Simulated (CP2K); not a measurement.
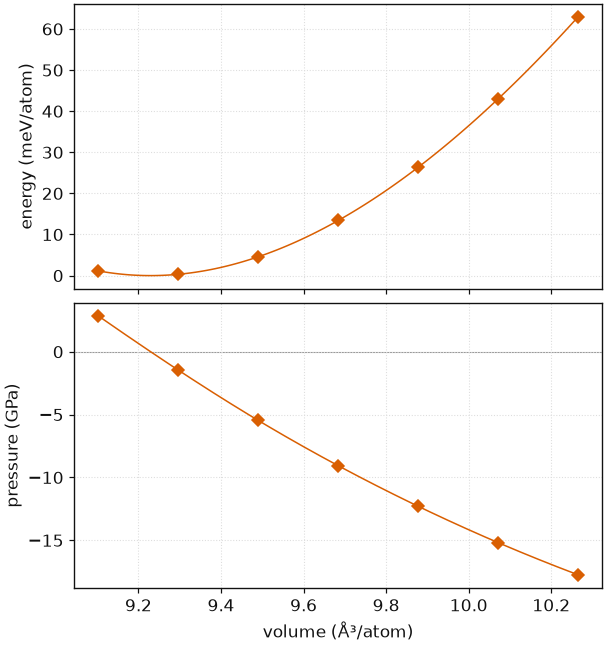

The plot gives the computed energy and pressure against volume for CoO, space group Fm-3m (No. 225).

Cell as given: a = 3.014 Å, b = 3.014 Å, c = 3.014 Å, α = 60.00°, β = 60.00°, γ = 60.00°; 2 atoms.

Calculation (CP2K 2026.2): DFT in Gaussian orbitals with a plane-wave density, collinear spins; energies at scaled volumes of the given cell, shape and fractions fixed, counted from the fit's minimum, third-order Birch-Murnaghan fit. Level: PBEsol, collinear spin.

- k mesh: 11×11×11
- occupations: Fermi–Dirac
- smearing width: 0.05 eV
- potentials: GTH PBE with UZH TZVP basis
- density cutoff: 11560 eV
- program settings: ngrids 5, basis sets Co TZVP-MOLOPT-PBE-GTH-q17, basis sets O TZVP-MOLOPT-PBE-GTH-q6, cutoff ry 850 Ry, rel cutoff ry 60 Ry

Give the fitted equation-of-state parameters.

A third-order Birch–Murnaghan fit gives V0 = 9.23 Å³/atom, B0 = 208 GPa and B′ = 4.1.

Read off the course of the pressure.

It falls from 2.84 GPa at volume 9.10 Å³/atom to −17.75 GPa at 10.27 Å³/atom, and changes sign near 9.23 Å³/atom.

Cost: the PBEsol equation of state behind this (2 atoms in its input) needed 28 min of wall time on one thread of Arm Neoverse V1. The host was shared with other jobs, which can slow a run.
